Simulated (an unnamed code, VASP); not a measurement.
## InP: VASP beside the unnamed code

Wanted: the spread between two codes on one cell, functional and k mesh. Other levels of theory on this material are compared in a session of their own. Valence electrons are named where the data sets of a main pair hold unlike numbers.

Main program and level: unnamed code; plane waves, with VASP 6.6.1 beside it; band structure at PBE, spin-orbit coupling.

## 1. Starting point

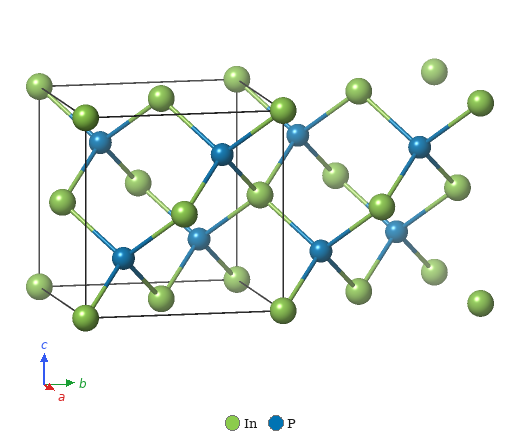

The cell as given, slightly off an axis (indium green, phosphorus blue). 1×2×1 cells are drawn. This picture shows the conventional cell, with its axes. Bonds to atoms that aren't drawn are left out. Some periodic images of atoms are drawn too.

Coordinates:

```xyz
2
Lattice="0.0000 2.9343 2.9343 2.9343 0.0000 2.9343 2.9343 2.9343 0.0000" Properties=species:S:1:pos:R:3 pbc="T T T"
In    0.0000    0.0000    0.0000
P     1.4672    1.4672    1.4672
```

## 2. VASP: band structure, PBE, spin-orbit coupling

The same path points are solved in both programs, so levels can be compared one by one.

Lines of VASP's logs that name or quote its potential files are left out.

File INCAR:

```
SYSTEM = InP
PREC = Accurate
ENCUT = 400
EDIFF = 1E-06
NELM = 100
ISMEAR = 0
SIGMA = 0.02
LREAL = .FALSE.
ALGO = Normal
GGA = PE
LNONCOLLINEAR = .TRUE.
MAGMOM = 0 0 0 0 0 0
NBANDS = 30
GGA_COMPAT = .FALSE.
LASPH = .TRUE.
LSORBIT = .TRUE.
LORBIT = 11
LWAVE = .FALSE.
LCHARG = .FALSE.
KPAR = 4
```

File POSCAR:

```
InP
1.0
    0.0000000000      2.9343500000      2.9343500000
    2.9343500000      0.0000000000      2.9343500000
    2.9343500000      2.9343500000      0.0000000000
In P
1 1
Direct
    0.0000000000      0.0000000000      0.0000000000
    0.2500000000      0.2500000000      0.2500000000
```

File KPOINTS:

```
Automatic mesh
0
Gamma
6 6 6
0 0 0
```

File KPOINTS_OPT:

```
Line mode
16
Line-mode
Reciprocal
  0.00000000   0.00000000   0.00000000 GAMMA
  0.50000000   0.00000000   0.50000000 X

  0.50000000   0.00000000   0.50000000 X
  0.50000000   0.25000000   0.75000000 W

  0.50000000   0.25000000   0.75000000 W
  0.37500000   0.37500000   0.75000000 K

  0.37500000   0.37500000   0.75000000 K
  0.00000000   0.00000000   0.00000000 GAMMA

  0.00000000   0.00000000   0.00000000 GAMMA
  0.50000000   0.50000000   0.50000000 L

  0.50000000   0.50000000   0.50000000 L
  0.62500000   0.25000000   0.62500000 U

  0.62500000   0.25000000   0.62500000 U
  0.50000000   0.25000000   0.75000000 W

  0.50000000   0.25000000   0.75000000 W
  0.50000000   0.50000000   0.50000000 L

  0.50000000   0.50000000   0.50000000 L
  0.37500000   0.37500000   0.75000000 K

  0.62500000   0.25000000   0.62500000 U
  0.50000000   0.00000000   0.50000000 X
```

PAW data sets: In_d and P (PBE family, release 64).

Launch:

```
$ mpirun -np 4 vasp_ncl
```

Numbers of over 12 decimals in the logs are rounded to 6 here.

Output:

```text
[banner, memory and clock lines left out]
running    4 mpi-ranks, on    1 nodes
 distrk:  each k-point on    1 cores,    4 groups
 distr:  one band on    1 cores,    1 groups

 POSCAR found type information on POSCAR InP
 POSCAR found :  2 types and       2 ions
 LDA part: xc-table for (Slater+PW92), standard interpolation
 POSCAR, INCAR and KPOINTS ok, starting setup
 FFT: planning ... GRIDC
 FFT: planning ... GRID_SOFT
 FFT: planning ... GRID
 WAVECAR not read
 entering main loop
       N       E                     dE             d eps       ncg     rms          rms(c)
DAV:   1     0.147083811996E+03    0.14708E+03   -0.68841E+03  1332   0.114E+03
DAV:   2     0.694790750214E+01   -0.14014E+03   -0.13351E+03  1358   0.329E+02
DAV:   3    -0.814325520019E+01   -0.15091E+02   -0.14856E+02  1600   0.120E+02
DAV:   4    -0.879692617442E+01   -0.65367E+00   -0.65229E+00  1630   0.254E+01
DAV:   5    -0.883246121093E+01   -0.35535E-01   -0.35530E-01  2006   0.539E+00    0.571E+00
DAV:   6    -0.843287833813E+01    0.39958E+00   -0.53092E-01  1906   0.139E+01    0.335E+00
DAV:   7    -0.840975670129E+01    0.23122E-01   -0.25794E-01  2070   0.373E+00    0.141E+00
DAV:   8    -0.840908400342E+01    0.67270E-03   -0.18514E-02  2056   0.193E+00    0.794E-01
DAV:   9    -0.840983795650E+01   -0.75395E-03   -0.21097E-03  1530   0.309E-01    0.202E-01
DAV:  10    -0.840993196079E+01   -0.94004E-04   -0.97156E-04  1900   0.571E-01    0.117E-01
DAV:  11    -0.841007760547E+01   -0.14564E-03   -0.29817E-04  1700   0.193E-01    0.164E-02
DAV:  12    -0.841008684465E+01   -0.92392E-05   -0.32076E-05  1740   0.449E-02    0.196E-02
DAV:  13    -0.841008693631E+01   -0.91659E-07   -0.24374E-06  1678   0.115E-02
   1 F= -.84100869E+01 E0= -.84100869E+01  d E =-.534033E-13  mag=     0.0000    -0.0000    -0.0000
 Start KPOINTS_OPT (optional k-point list driver)
k-point batch [1-22\160]
       N       E                     dE             ncg
DAV:   1     0.154706109612E+04   -0.56446E+04     1326
DAV:   2    -0.147711925252E+04   -0.30242E+04     1338
DAV:   3    -0.180659792105E+04   -0.32948E+03     1716
DAV:   4    -0.181941695383E+04   -0.12819E+02     1640
DAV:   5    -0.182013179752E+04   -0.71484E+00     2104
DAV:   6    -0.182013950694E+04   -0.77094E-02     1690
DAV:   7    -0.182013997721E+04   -0.47027E-03     2036
DAV:   8    -0.182013998625E+04   -0.90433E-05     1778
DAV:   9    -0.182013998653E+04   -0.28461E-06     1150
[...]
k-point batch [155-160\160]
       N       E                     dE             ncg
DAV:   1     0.892684063614E+04   -0.28494E+04      360
DAV:   2     0.810634195396E+04   -0.82050E+03      368
DAV:   3     0.802277462160E+04   -0.83567E+02      464
DAV:   4     0.801972460159E+04   -0.30500E+01      496
DAV:   5     0.801954589760E+04   -0.17870E+00      596
DAV:   6     0.801954406709E+04   -0.18305E-02      498
DAV:   7     0.801954396114E+04   -0.10595E-03      564
DAV:   8     0.801954395896E+04   -0.21799E-05      530
DAV:   9     0.801954395889E+04   -0.62728E-07      388
```

Hardware: 4 MPI ranks of Intel Xeon 6975P-C (Granite Rapids), shared host.

Parts of OUTCAR (step 2):

```text
ion  position               nearest neighbor table
   1  0.000  0.000  0.000-   2 2.54   2 2.54   2 2.54   2 2.54
   2  0.250  0.250  0.250-   1 2.54   1 2.54   1 2.54   1 2.54

  LATTYP: Found a face centered cubic cell.
 ALAT       =     5.8687000000

 Subroutine GETGRP returns: Found 24 space group operations
 (whereof 24 operations were pure point group operations)

The static configuration has the point symmetry T_d .

 Found     22 irreducible k-points:

   k-points           NKPTS =     22   k-points in BZ     NKDIM =     22   number of bands    NBANDS=     30

   dimension x,y,z NGX =    28 NGY =   28 NGZ =   28
   dimension x,y,z NGXF=    56 NGYF=   56 NGZF=   56

   ENCUT  =  400.0 eV  29.40 Ry    5.42 a.u.   6.77  6.77  6.77*2*pi/ulx,y,z

   NELECT =      18.0000    total number of electrons

 k-points in reciprocal lattice and weights: Automatic mesh
   0.00000000  0.00000000  0.00000000       0.005
   0.16666667  0.00000000  0.00000000       0.019
  -0.16666667  0.00000000  0.00000000       0.019
   0.33333333  0.00000000  0.00000000       0.019
  -0.33333333  0.00000000  0.00000000       0.019
   0.50000000  0.00000000  0.00000000       0.019
   0.16666667  0.16666667  0.00000000       0.028
   0.33333333  0.16666667  0.00000000       0.056
  -0.33333333 -0.16666667  0.00000000       0.056
[...]
-0.33333333  0.33333333  0.16666667       0.111
  -0.33333333  0.50000000  0.16666667       0.056

 average (electrostatic) potential at core
       1 -95.6825       2 -82.7610

 E-fermi :   5.2735

 k-point     1 :       0.0000    0.0000    0.0000
  band No.  band energies     occupation
    ...
     14       5.0849      1.00000
     15       5.1810      1.00000
     16       5.1810      1.00000
     17       5.1810      1.00000
     18       5.1810      1.00000
     19       5.8405      0.00000
     20       5.8405      0.00000
     21       8.9391      0.00000
     22       8.9391      0.00000
     23       9.3847      0.00000
    ...

 k-point     2 :       0.1667    0.0000    0.0000
  band No.  band energies     occupation
    ...
     14       2.9695      1.00000
     15       4.8052      1.00000
     16       4.8052      1.00000
     17       4.8805      1.00000
     18       4.8936      1.00000
     19       6.9346      0.00000
     20       6.9346      0.00000
     21       9.4397      0.00000
     22       9.4397      0.00000
     23       9.7338      0.00000
    ...

 k-point     3 :      -0.1667    0.0000    0.0000
  band No.  band energies     occupation
    ...
     14       2.9695      1.00000
     15       4.8052      1.00000
     16       4.8052      1.00000
     17       4.8805      1.00000
     18       4.8936      1.00000
     19       6.9346      0.00000
     20       6.9346      0.00000
     21       9.4397      0.00000
     22       9.4397      0.00000
     23       9.7337      0.00000
    ...

  Total        0.9238798      0.9238798      0.9238798      0.0000000      0.0000000     -0.0000000
  in kB       29.2927610     29.2927610     29.2927610      0.0000000      0.0000000     -0.0000000
  external PRESSURE =      29.2927610 kB  Pullay stress =       0.0000000 kB

  energy-cutoff  :      400.00
  volume of cell :       50.53
      direct lattice vectors                 reciprocal lattice vectors
     0.000000000  2.934350000  2.934350000    -0.170395488  0.170395488  0.170395488
     2.934350000  0.000000000  2.934350000     0.170395488 -0.170395488  0.170395488
     2.934350000  2.934350000  0.000000000     0.170395488  0.170395488 -0.170395488

 POSITION                                       TOTAL-FORCE (eV/Angst)
 -----------------------------------------------------------------------------------
      0.00000      0.00000      0.00000         0.000000      0.000000      0.000000
      1.46717      1.46717      1.46717        -0.000000     -0.000000     -0.000000
 -----------------------------------------------------------------------------------
    total drift:                                0.000000      0.000000      0.000000

  FREE ENERGIE OF THE ION-ELECTRON SYSTEM (eV)
  ---------------------------------------------------
  free  energy   TOTEN  =        -8.4100869363 eV

  energy  without entropy=       -8.4100869363  energy(sigma->0) =       -8.41008694

 Spin-Orbit-Coupling matrix elements
 Ion:    1  E_soc:     -0.0715497
 Ion:    2  E_soc:     -0.0010879

 total charge
# of ion       s       p       d       tot
------------------------------------------
    1        0.825   0.766   9.900  11.491
    2        1.029   1.497   0.000   2.526
--------------------------------------------------
tot          1.854   2.263   9.900  14.017

 magnetization (x)
# of ion       s       p       d       tot
------------------------------------------
    1        0.000  -0.000   0.000  -0.000
    2        0.000   0.000   0.000   0.000
--------------------------------------------------
tot          0.000   0.000   0.000   0.000

 magnetization (y)
# of ion       s       p       d       tot
------------------------------------------
    1        0.000   0.000   0.000   0.000
    2        0.000   0.000   0.000   0.000
--------------------------------------------------
tot          0.000   0.000   0.000   0.000

 magnetization (z)
# of ion       s       p       d       tot
------------------------------------------
    1       -0.000  -0.000   0.000  -0.000
    2        0.000  -0.000   0.000  -0.000
--------------------------------------------------
tot          0.000  -0.000   0.000  -0.000

[... 3 further parts left out ...]
```

At this level the cell is under a pressure of 2.9 GPa, so at these settings it is away from equilibrium.

(Part 1 of 2 ends here.)

[Lines on the potential files, build, host, timing and source positions are cut from VASP's logs without a mark.]

[Logs are printed without paths, hosts, clocks, repeated set-up lines and the standing remarks that a program may print on its own settings, such as how far it seeks lower states.]

[Hosts, paths, dates, database ids (printed as entryN), source tags and the programs' standing remarks are cut or masked in the printed files.]
